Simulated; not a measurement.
# Geometry relaxation of GaN

GaN (4 atoms in the cell), computed with DFT PBE, scalar-relativistic, plane waves, PAW, no spin polarisation.

The structure derives from an entry of the Crystallography Open Database. Figures and captions count atoms from 1; the log counts them from 0 in places.

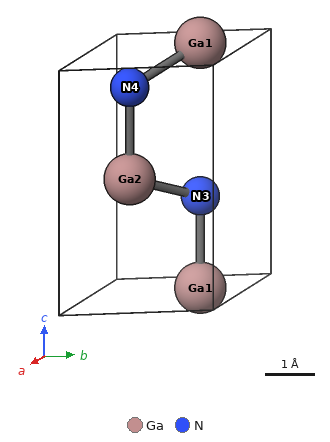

*The starting structure (ball-and-stick view of the cell of the calculation, seen slightly off an axis; atoms are numbered from 1 in the order of the input). An atom can appear more than once, as a periodic image.*

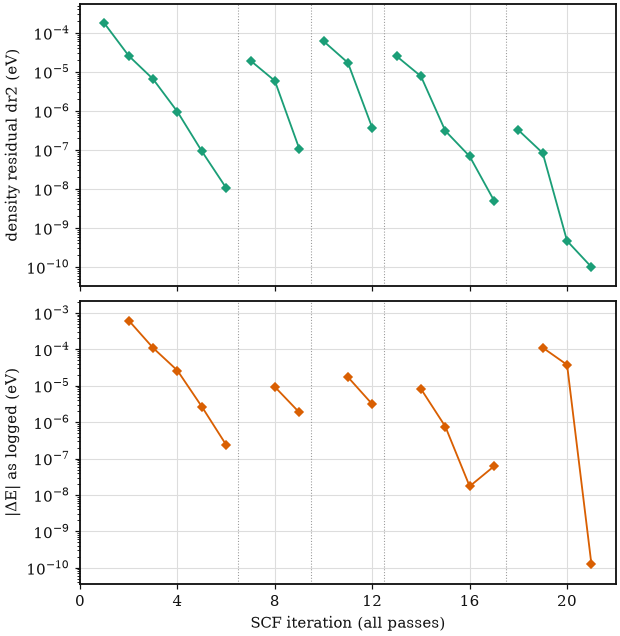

*Convergence of the self-consistent field: density residual dr2 and size of the energy change against the SCF iteration. The dotted lines part the SCF passes of the relaxation: geometry steps, rejected trials and re-solves on a re-selected basis.*

The 5 passes take 3 to 6 iterations each, 21 in all.

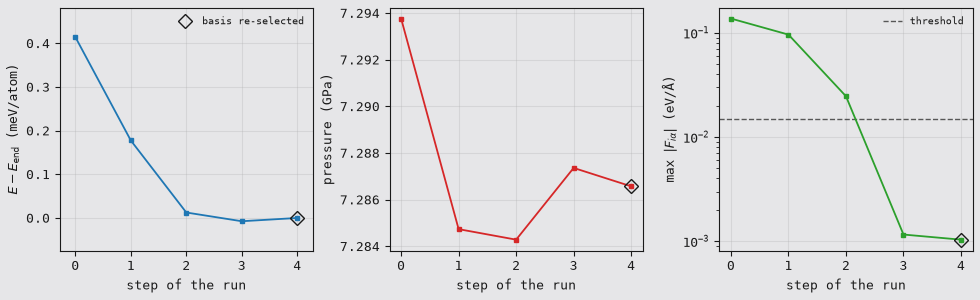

*Progress of the relaxation, step by step (the first geometry is step 0 here and step 1 in the log).*

The largest moves relative to the cell, 0.004 Å, are those of Ga1, Ga2, N3 and N4. By element the largest moves are Ga 0.004 Å, N 0.004 Å. Among the contacts that change: Ga1–N3 1.937 → 1.949 Å. The space group stays P6_3mc (No. 186). The energy falls by 0.4 meV per atom in 3 geometry steps. The largest force component goes from 0.14 to 0.001 eV/Å. Pressure: 7.29 GPa at the start and 7.29 GPa at the end. A last SCF at the same geometry on a re-selected plane-wave basis shifts the energy by +0.0 meV per atom. (Atoms are counted from 1 in the order of the input.)

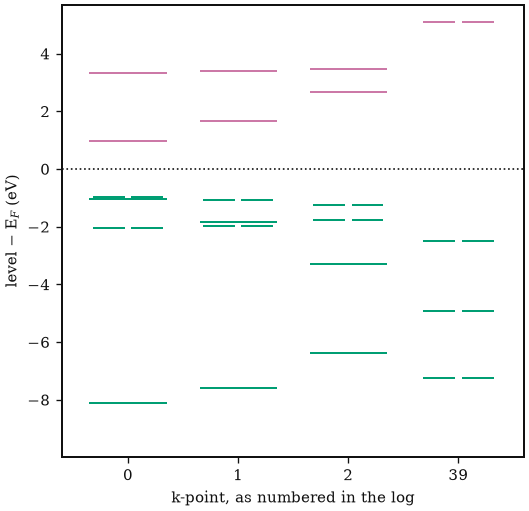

*Kohn–Sham levels near the Fermi level (dotted) at the few k-points that the log prints; levels within 0.02 eV of each other stand side by side.*

Among these points the highest filled and lowest empty levels are 1.97 eV apart, which is the gap on the mesh.

The input that produced these results follows, with the program's output.

The input:
```yaml
crystal:
  lattice:
    - [3.1799990132, 1.0e-10, 0.0]
    - [-1.5899995067, 2.7539599294, 0.0]
    - [0.0, 0.0, 5.1659989486]
  atoms:
    - { symbol: Ga, position: [0.3333333333, 0.6666666667, 0.0] }
    - { symbol: Ga, position: [0.6666666667, 0.3333333333, 0.5] }
    - { symbol: "N", position: [0.3333333333, 0.6666666667, 0.375] }
    - { symbol: "N", position: [0.6666666667, 0.3333333333, 0.875] }
basis:
  ecutwfc: 420
  ecutrho_ratio: 4
kpoints:
  mp_grid: { grid: [8, 8, 6] }
hamiltonian:
  xc: pbe
scf:
  occupations: { method: gaussian, width: 0.05 }
output:
  forces: true
  stress: true
  eigenvalues: true
relax:
  f_tol: 0.015
  max_steps: 40
  cell: { stress_tol: 0.15, fix: [volume] }
```

Launch command:
```bash
dft run input.yaml --threads 4 --pin off --max-ram 8192MiB --backend cpu --events-out ev --progress --plain --runs-dir out
```

The program's output:
```
Engine: dft, aarch64-unknown-linux-gnu
Pseudopotentials: kind: paw
Pseudopotential: Ga, paw, valence charge 13, recommended cutoff 420 eV (normal), Ga.paw
Pseudopotential: N, paw, valence charge 5, recommended cutoff 420 eV (normal), N.paw
Functional definition: PBE
  parameter kappa = 0.804
  parameter beta = 0.06672455060314922
  exchange = pbe_x(kappa = kappa, mu = beta*pi^2/3)
  correlation = pbe_c(beta = beta)
Crystal: 4 atoms, lattice volume = 45.242 Å³
Basis set: ecut = 420 eV, 881 PW (Γ), exchange–correlation on 48×48×72 points (8 copies of the dense FFT grid, shifted against one another)
Bands: 22, of which v1, the nominal top of the filled ones, is band 18 counted from 1 (17 counted from 0)
Symmetry: 12 space group operations
Space group: P63mc (ITA 186), of the structure as read, at distance tolerance 3.6e-5 Å
k-points: 40 of 384 (time reversal used)
Non-local potential: Ga, projectors of the file, l = 0: 2, l = 1: 2, l = 2: 3, l = 3: 1
Non-local potential: N, projectors of the file, l = 0: 2, l = 1: 2, l = 2: 1
PAW form: soft (Blöchl's): semilocal exchange-correlation on the pseudo side does not see the compensation charge
PAW one-centre angular grid: Ga, 590 points (default); XC on 64 Gauss nodes
PAW one-centre angular grid: N, 110 points (default); XC on 64 Gauss nodes
Initial density: superposition of atomic densities (neutral atoms: chi_scale 0, normalization atom), corrected by the library's trained network
Initial wavefunctions: pseudopotential atomic-orbital guess
Functional: x = pbe(κ = 0.804, μ = 0.2195149727645171), c = pbe(β = 0.06672455060314922)
SCF iter   1: F=—  HF=-8335.795176 eV  |F-HF|=—  |Δ(HF+E_count)|=         —  Δρ=8.38e-4  dr2=1.75e-4  ethr=1.77e-3  ⟨swp⟩=5.0  Hψ=3484  notcnv=0
preconditioner: auto → Resta (q_TF=auto, 2.626 Å⁻¹)  ε∞=5.0  [insulator: Δε(μ)=1.958 eV  Ē_g=16.647 eV  σ=0.050 eV  W_gap=1.00  n_scr=22 (ndim 8)  ℏωp=33.1 eV  f_vac=0.008  D(μ)=0.00/eV (n_scr^D=0)  ε∞_Penn≈5.0]
SCF iter   2: F=—  HF=-8335.795794 eV  |F-HF|=—  |Δ(HF+E_count)|=   6.18e-4  Δρ=4.02e-4  dr2=2.57e-5  ethr=4.85e-7  ⟨swp⟩=2.3  Hψ=1930  notcnv=0
SCF iter   3: F=—  HF=-8335.795903 eV  |F-HF|=—  |Δ(HF+E_count)|=   1.09e-4  Δρ=1.84e-4  dr2=6.51e-6  ethr=7.15e-8  ⟨swp⟩=2.0  Hψ=1536  notcnv=0
SCF iter   4: F=—  HF=-8335.795929 eV  |F-HF|=—  |Δ(HF+E_count)|=   2.61e-5  Δρ=5.57e-5  dr2=9.49e-7  ethr=1.81e-8  ⟨swp⟩=2.0  Hψ=1579  notcnv=0
iter 5 did not close the SCF: its close was put off for the readings that it lacked (scf_convergence_deferred on its scf_iter line)
SCF iter   5: F=-8335.795932 eV  HF=-8335.795932 eV  |F-HF|=2.20e-7  |Δ(HF+E_count)|=   2.67e-6  Δρ=1.80e-5  dr2=9.25e-8  ethr=2.64e-9  ⟨swp⟩=2.0  Hψ=1592  notcnv=0
SCF iter   6: F=-8335.795932 eV  HF=-8335.795932 eV  |F-HF|=2.96e-9  |Δ(HF+E_count)|=   2.38e-7  Δρ=5.12e-6  dr2=1.06e-8  ethr=2.57e-10  ⟨swp⟩=2.0  Hψ=3297  notcnv=0
SCF 1 converged in 6 iterations: F = -8335.795932 eV  dr2 = 1.06e-8
  greatest PAW one-centre occupation: 0.995 electrons in one spin orbital (limit 2), on the Ga atom at site 0 (counted from 0), in its partial waves of l = 2
relax step   1: F+E_penalty+E_count = -8335.79593191 eV  Δ(F+E_penalty+E_count) = +0.000e0 eV  max|allowed force component| = 1.371e-1 eV/Å  Δτ_max = 0.0000 Å  P = +7.294 GPa  Ω = 45.242 Å³  fix = [volume]  reactions: volume +7.294 GPa  (6 SCF iters, dr2 threshold 1.00e-7 eV, accepted)
Basis set: ecut = 420 eV, 893 PW (Γ), exchange–correlation on 48×48×72 points (8 copies of the dense FFT grid, shifted against one another)
Initial density: handed on by an earlier stage of this run
Initial wavefunctions: those handed on with the density
iter 1 solved again at ethr=2.64e-8 eV; its pass at ethr=3.10e-3 eV (dr2=9.50e-6 eV) is discarded
SCF iter   1: F=—  HF=-8335.796891 eV  |F-HF|=—  |Δ(HF+E_count)|=         —  Δρ=2.59e-4  dr2=1.94e-5  ethr=2.64e-8  ⟨swp⟩=2.4  Hψ=4433  notcnv=0
eigensolver tolerance schedule calibrated: the retry pair's looser diagonalisation under-reported the residual by θ = 0.51 (0.10/decade); ethr = c·dr2/N_el runs at the constant in force after the calibration composes with the one it found (an armed cap, an earlier calibration), c = 9.9e-2
preconditioner: auto → Resta (q_TF=auto, 2.626 Å⁻¹)  ε∞=5.0  [insulator: Δε(μ)=1.960 eV  Ē_g=16.650 eV  σ=0.050 eV  W_gap=1.00  n_scr=22 (ndim 8)  ℏωp=33.1 eV  f_vac=0.008  D(μ)=0.00/eV (n_scr^D=0)  ε∞_Penn≈5.0]
SCF iter   2: F=—  HF=-8335.796882 eV  |F-HF|=—  |Δ(HF+E_count)|=   9.30e-6  Δρ=1.41e-4  dr2=5.87e-6  ethr=2.64e-8  ⟨swp⟩=3.0  Hψ=1684  notcnv=0
SCF iter   3: F=-8335.796880 eV  HF=-8335.796880 eV  |F-HF|=6.81e-8  |Δ(HF+E_count)|=   1.86e-6  Δρ=1.82e-5  dr2=1.08e-7  ethr=1.10e-9  ⟨swp⟩=3.0  Hψ=3578  notcnv=0
SCF 2 converged in 3 iterations: F = -8335.796880 eV  dr2 = 1.08e-7
relax step   2: F+E_penalty+E_count = -8335.79688015 eV  Δ(F+E_penalty+E_count) = -9.482e-4 eV  max|allowed force component| = 9.616e-2 eV/Å  Δτ_max = 0.0004 Å  P = +7.285 GPa  Ω = 45.242 Å³  fix = [volume]  reactions: volume +7.285 GPa  (3 SCF iters, dr2 threshold 4.00e-7 eV, accepted)
iter 1 solved again at ethr=1.47e-7 eV; its pass at ethr=3.10e-3 eV (dr2=5.31e-5 eV) is discarded
SCF iter   1: F=—  HF=-8335.797560 eV  |F-HF|=—  |Δ(HF+E_count)|=         —  Δρ=4.86e-4  dr2=6.11e-5  ethr=1.47e-7  ⟨swp⟩=2.1  Hψ=4396  notcnv=0
preconditioner: auto → Resta (q_TF=auto, 2.626 Å⁻¹)  ε∞=5.0  [insulator: Δε(μ)=1.962 eV  Ē_g=16.651 eV  σ=0.050 eV  W_gap=1.00  n_scr=22 (ndim 8)  ℏωp=33.1 eV  f_vac=0.009  D(μ)=0.00/eV (n_scr^D=0)  ε∞_Penn≈5.0]
SCF iter   2: F=—  HF=-8335.797543 eV  |F-HF|=—  |Δ(HF+E_count)|=   1.73e-5  Δρ=2.46e-4  dr2=1.71e-5  ethr=1.47e-7  ⟨swp⟩=2.0  Hψ=1553  notcnv=0
SCF iter   3: F=-8335.797540 eV  HF=-8335.797540 eV  |F-HF|=9.37e-8  |Δ(HF+E_count)|=   3.11e-6  Δρ=3.40e-5  dr2=3.67e-7  ethr=1.11e-9  ⟨swp⟩=3.6  Hψ=4345  notcnv=0
SCF 3 converged in 3 iterations: F = -8335.797540 eV  dr2 = 3.67e-7
relax step   3: F+E_penalty+E_count = -8335.79753996 eV  Δ(F+E_penalty+E_count) = -6.598e-4 eV  max|allowed force component| = 2.463e-2 eV/Å  Δτ_max = 0.0023 Å  P = +7.284 GPa  Ω = 45.242 Å³  energy of the carried Pulay correction = -2.457e-17 eV  fix = [volume]  reactions: volume +7.284 GPa  (3 SCF iters, dr2 threshold 4.00e-7 eV, accepted)
iter 1 solved again at ethr=6.99e-8 eV; its pass at ethr=3.10e-3 eV (dr2=2.52e-5 eV) is discarded
SCF iter   1: F=—  HF=-8335.797629 eV  |F-HF|=—  |Δ(HF+E_count)|=         —  Δρ=3.63e-4  dr2=2.52e-5  ethr=6.99e-8  ⟨swp⟩=2.2  Hψ=4377  notcnv=0
preconditioner: auto → Resta (q_TF=auto, 2.626 Å⁻¹)  ε∞=5.0  [insulator: Δε(μ)=1.968 eV  Ē_g=16.652 eV  σ=0.050 eV  W_gap=1.00  n_scr=22 (ndim 8)  ℏωp=33.1 eV  f_vac=0.009  D(μ)=0.00/eV (n_scr^D=0)  ε∞_Penn≈5.0]
SCF iter   2: F=—  HF=-8335.797621 eV  |F-HF|=—  |Δ(HF+E_count)|=   8.18e-6  Δρ=1.85e-4  dr2=7.70e-6  ethr=6.99e-8  ⟨swp⟩=1.0  Hψ=880  notcnv=0
SCF iter   3: F=—  HF=-8335.797621 eV  |F-HF|=—  |Δ(HF+E_count)|=   7.59e-7  Δρ=2.70e-5  dr2=3.07e-7  ethr=2.14e-8  ⟨swp⟩=2.2  Hψ=1556  notcnv=0
SCF iter   4: F=—  HF=-8335.797621 eV  |F-HF|=—  |Δ(HF+E_count)|=   1.73e-8  Δρ=1.52e-5  dr2=6.83e-8  ethr=1.05e-10  ⟨swp⟩=5.6  Hψ=3975  notcnv=0
SCF iter   5: F=-8335.797620 eV  HF=-8335.797620 eV  |F-HF|=3.97e-9  |Δ(HF+E_count)|=   6.15e-8  Δρ=3.99e-6  dr2=5.03e-9  ethr=1.05e-10  ⟨swp⟩=4.1  Hψ=3207  notcnv=0
SCF 4 converged in 5 iterations: F = -8335.797620 eV  dr2 = 5.03e-9
  greatest PAW one-centre occupation: 0.995 electrons in one spin orbital (limit 2), on the Ga atom at site 1 (counted from 0), in its partial waves of l = 2
relax step   4: F+E_penalty+E_count = -8335.79762050 eV  Δ(F+E_penalty+E_count) = -8.054e-5 eV  max|allowed force component| = 1.159e-3 eV/Å  Δτ_max = 0.0016 Å  P = +7.287 GPa  Ω = 45.242 Å³  energy of the carried Pulay correction = +4.914e-17 eV  fix = [volume]  reactions: volume +7.287 GPa  (5 SCF iters, dr2 threshold 3.79e-8 eV, accepted)
Initial wavefunctions: pseudopotential atomic-orbital guess (no wavefunctions were taken with the density)
iter 1 solved again at ethr=2.19e-8 eV; its pass at ethr=3.10e-3 eV (dr2=7.90e-6 eV) is discarded
SCF iter   1: F=—  HF=-8335.797441 eV  |F-HF|=—  |Δ(HF+E_count)|=         —  Δρ=1.83e-4  dr2=3.21e-7  ethr=2.19e-8  ⟨swp⟩=3.1  Hψ=6155  notcnv=0
SCF iter   2: F=—  HF=-8335.797552 eV  |F-HF|=—  |Δ(HF+E_count)|=   1.11e-4  Δρ=9.26e-5  dr2=8.30e-8  ethr=8.91e-10  ⟨swp⟩=2.0  Hψ=1042  notcnv=0
SCF iter   3: F=—  HF=-8335.797590 eV  |F-HF|=—  |Δ(HF+E_count)|=   3.76e-5  Δρ=1.33e-6  dr2=4.64e-10  ethr=2.31e-10  ⟨swp⟩=2.1  Hψ=1027  notcnv=0
SCF iter   4: F=-8335.797590 eV  HF=-8335.797590 eV  |F-HF|=1.33e-10  |Δ(HF+E_count)|=  1.26e-10  Δρ=5.33e-7  dr2=9.95e-11  ethr=1.00e-12  ⟨swp⟩=4.1  Hψ=3232  notcnv=0
SCF 5 converged in 4 iterations: F = -8335.797590 eV  dr2 = 9.95e-11
relax step   5: F+E_penalty+E_count = -8335.79758996 eV  Δ(F+E_penalty+E_count) = +3.054e-5 eV  max|allowed force component| = 1.035e-3 eV/Å  Δτ_max = 0.0000 Å  P = +7.287 GPa  Ω = 45.242 Å³  fix = [volume]  reactions: volume +7.287 GPa  stress off target by 2.57e-2 GPa on what of the cell is left free  SCF on the basis re-selected at this cell (its energy is not comparable with the rows above)  (4 SCF iters)
basis re-selected at this cell: Δ(F+E_penalty+E_count) = +3.054e-5 eV, ΔP = -0.001 GPa vs the last step (what re-selecting the basis moved, of the pressure what is left beyond the Pulay correction that the steps carried, after the strain that the cell walked since its last selection, with what the two solves' SCF thresholds leave and, on support functions, any second-order correction that the steps lacked; it is no measure of the basis error at this ecutwfc). This SCF's stress stands 2.57e-2 GPa from its target on what of the cell is left free (relax.cell.stress_tol is 1.50e-1 GPa) and its largest allowed force component is 1.04e-3 eV/Å (relax.f_tol is 1.50e-2 eV/Å): within both
SCF converged after 4 iterations
Free energy (F): -8335.797590 eV
Harris-Foulkes:  -8335.797590 eV  (|F-HF|=1.33e-10)
Internal energy: -8335.797590 eV  (E = F + TS)
E sigma→0 (E₀):  -8335.797590 eV
Fermi energy:    10.830887 eV
--- Per-component energies (eV) ---
  E_band       = -5.320627
  E_kinetic    = 495.403841
  E_local      = -3888.930333  (includes V_loc(G=0)·N_el)
  E_nonlocal   = 948.896519
  E_hartree    = 1791.425290
  E_xc         = -257.979234
  E_vxc        = -268.793043  (∫ρ·V_xc dr)
  E_paw        = -4240.760159  (= ΣΔE_a)
  E_vpaw       = -874.748340  (= ΣTr[D̂ρ^β])
  E_aug_tail   = 0.000076  (compensation charges beyond the density's cutoff)
  E_ewald      = -3183.853589
  E_smearing   = -0.000000  (= −TS)
  E_closure    = 0.000000  (closes the sum)
  Σ components = -8335.797590   (vs F -8335.797590, Δ=0.00e0)
--- Forces (eV/Å), atoms counted from 1 ---
  atom   1  Ga    -0.00000000     0.00000000     0.00103465
  atom   2  Ga     0.00000000    -0.00000000     0.00103465
  atom   3  N      0.00000000     0.00000000    -0.00103626
  atom   4  N     -0.00000000    -0.00000000    -0.00103626
  max |Σ_I F_I| component: 3.22e-6 eV/Å
--- Stress (GPa, compression-positive) ---
        7.273697      -0.000000      -0.000000
       -0.000000       7.273697       0.000000
       -0.000000       0.000000       7.312318
  P = ⅓ Tr σ = 7.2866 GPa (72.866 kbar)
--- Band table (eV; the first three rows and the last of 40) ---
  k-point 0: bands = ["-6.2151", "-5.2852", "-3.6489", "-3.6335", "-3.6335", "-3.5709", "-3.5709", "-3.3745", "-3.3745", "-3.2746", "-3.2746", "-2.0254", "2.7319", "8.8029", "8.8029", "9.8044", "9.8463", "9.8463", "11.8146", "14.1646", "19.0905", "19.8043"]
  k-point 1: bands = ["-6.1335", "-5.3172", "-3.6320", "-3.6320", "-3.6262", "-3.5776", "-3.5776", "-3.3653", "-3.3653", "-3.2790", "-3.2790", "-2.3099", "3.2437", "8.8697", "8.8697", "8.9976", "9.7734", "9.7734", "12.4931", "14.2189", "18.8972", "19.8357"]
  k-point 2: bands = ["-5.9161", "-5.4305", "-3.6257", "-3.6257", "-3.5940", "-3.5940", "-3.5330", "-3.3423", "-3.3423", "-3.2927", "-3.2927", "-2.8573", "4.4664", "7.5548", "9.0537", "9.0537", "9.5755", "9.5755", "13.4915", "14.3054", "18.4965", "18.9346"]
  k-point 39: bands = ["-5.1170", "-5.1170", "-3.5245", "-3.5245", "-3.4881", "-3.4881", "-3.3592", "-3.3592", "-3.3164", "-3.3164", "-1.6379", "-1.6379", "3.5766", "3.5766", "5.9014", "5.9014", "8.3197", "8.3197", "15.9298", "15.9298", "17.6079", "17.6079"]
--- Relaxed structure (4 steps of the walk, 4 accepted, 1 SCFs on fresh bases) ---
  F+E_penalty+E_count = -8335.79758996 eV   max|allowed force component| = 1.035e-3 eV/Å   (the final SCF, on the basis selected at the relaxed cell)
  cell:  # Å, volume = 45.2417 Å³
    - [3.1771651427894017, 1.076390608551794e-10, -1.778272724233198e-30]
    - [-1.588582571487919, 2.751505725620216, -4.5452409383590933e-20]
    - [-2.7922126729890775e-34, -8.526162511698326e-20, 5.175218677445512]
  atoms:
    - { symbol: Ga, position: [0.33333333333333337, 0.6666666666666666, -0.0008277438354520232] }
    - { symbol: Ga, position: [0.6666666666666666, 0.3333333333333333, 0.4991722561645479] }
    - { symbol: N, position: [0.33333333333333337, 0.6666666666666666, 0.375827743835452] }
    - { symbol: N, position: [0.6666666666666666, 0.3333333333333333, 0.875827743835452] }
```

Trajectory as extended XYZ (Å, eV, eV/Å), 5 frames, from step=1 to step=5:
```
4
Lattice="3.1800 0.0000 0.0000 -1.5900 2.7540 0.0000 0.0000 0.0000 5.1660" Properties=species:S:1:pos:R:3:forces:R:3 step=1 energy=-8335.79593 pressure_GPa=7.29
Ga    0.0000    1.8360    0.0000    0.0000   0.0000  -0.1371
Ga    1.5900    0.9180    2.5830    0.0000   0.0000  -0.1371
N     0.0000    1.8360    1.9372    0.0000   0.0000   0.1371
N     1.5900    0.9180    4.5202    0.0000   0.0000   0.1371
4
Lattice="3.1773 0.0000 0.0000 -1.5887 2.7516 0.0000 0.0000 0.0000 5.1747" Properties=species:S:1:pos:R:3:forces:R:3 step=2 energy=-8335.79688 pressure_GPa=7.28
Ga    0.0000    1.8344   -0.0004    0.0000   0.0000  -0.0961
Ga    1.5887    0.9172    2.5869    0.0000   0.0000  -0.0961
N     0.0000    1.8344    1.9409    0.0000   0.0000   0.0962
N     1.5887    0.9172    4.5283    0.0000   0.0000   0.0962
4
Lattice="3.1760 0.0000 0.0000 -1.5880 2.7505 0.0000 0.0000 0.0000 5.1790" Properties=species:S:1:pos:R:3:forces:R:3 step=3 energy=-8335.79754 pressure_GPa=7.28
Ga    0.0000    1.8337   -0.0027    0.0000   0.0000  -0.0242
Ga    1.5880    0.9168    2.5868    0.0000   0.0000  -0.0242
N     0.0000    1.8337    1.9449    0.0000   0.0000   0.0250
N     1.5880    0.9168    4.5344    0.0000   0.0000   0.0250
4
Lattice="3.1772 0.0000 0.0000 -1.5886 2.7515 0.0000 0.0000 0.0000 5.1752" Properties=species:S:1:pos:R:3:forces:R:3 step=4 energy=-8335.79762 pressure_GPa=7.29
Ga    0.0000    1.8343   -0.0043    0.0000   0.0000   0.0012
Ga    1.5886    0.9172    2.5833    0.0000   0.0000   0.0012
N     0.0000    1.8343    1.9450    0.0000   0.0000  -0.0012
N     1.5886    0.9172    4.5326    0.0000   0.0000  -0.0012
4
Lattice="3.1772 0.0000 0.0000 -1.5886 2.7515 0.0000 0.0000 0.0000 5.1752" Properties=species:S:1:pos:R:3:forces:R:3 step=5 energy=-8335.79759 pressure_GPa=7.29
Ga    0.0000    1.8343   -0.0043    0.0000   0.0000   0.0010
Ga    1.5886    0.9172    2.5833    0.0000   0.0000   0.0010
N     0.0000    1.8343    1.9450    0.0000   0.0000  -0.0010
N     1.5886    0.9172    4.5326    0.0000   0.0000  -0.0010
```

Results in brief:

| quantity | value |
| --- | --- |
| outcome | converged |
| space group (tolerance 0.01 Å) | P6₃mc (186) |
| electrons treated | 36 |
| free energy | −8335.7976 eV |
| Fermi energy | 10.831 eV |
| gap on the k-point mesh | 1.97 eV |
| pressure | 7.29 GPa |
| final volume | 45.24 Å³ |
| largest force (length of the vector) at the end | 0.001 eV/Å |
| final cell | a = 3.177 Å, b = 3.177 Å, c = 5.175 Å, α = 90.00°, β = 90.00°, γ = 120.00° |
| hardware | 4 threads of Arm Neoverse N1, 24 GiB of memory available, shared host |
| wall time | 8.4 s (CPU time 31 s) |
| peak memory | 0.39 GiB |

Remarks:

The cell is under a pressure of 7.3 GPa at this level, so it is not at its equilibrium volume.
